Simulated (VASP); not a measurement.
# Bands of NbTe₂ along high-symmetry lines, by element

NbTe₂ (space group P3̄m1, No. 164); a = 3.618 Å and c = 6.952 Å. An LDA calculation by VASP (9 × 9 × 4 k-points). The size of the dots shows how much of each state lies on each element, as shares of the weight projected on atoms.

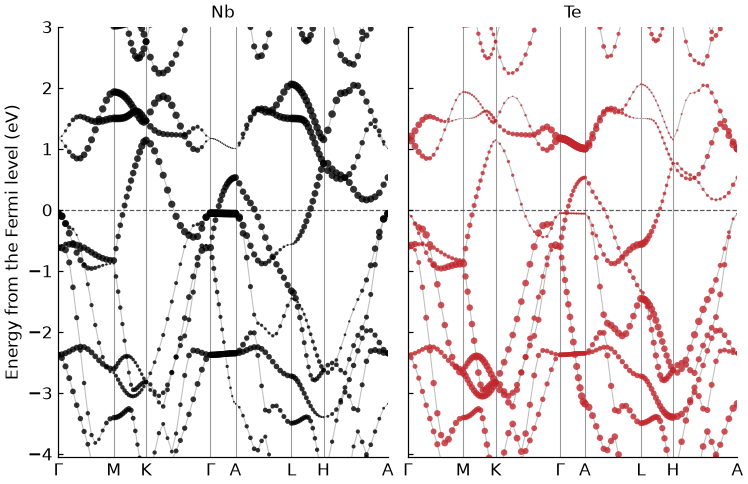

Within 0.3 eV of the Fermi level the states on these lines have 82 % of their weight on Nb and 18 % on Te. No spin–orbit coupling is included, which for Te changes the bands noticeably. Whether NbTe₂ takes this structure at room conditions isn't tested here.

Measured cost: 26 s on 4 MPI ranks of Intel Xeon Platinum 8488C (Sapphire Rapids), shared host (VASP, SCF and bands, LDA, NbTe2, 3 atoms, k-mesh 9×9×4, cutoff 400 eV).
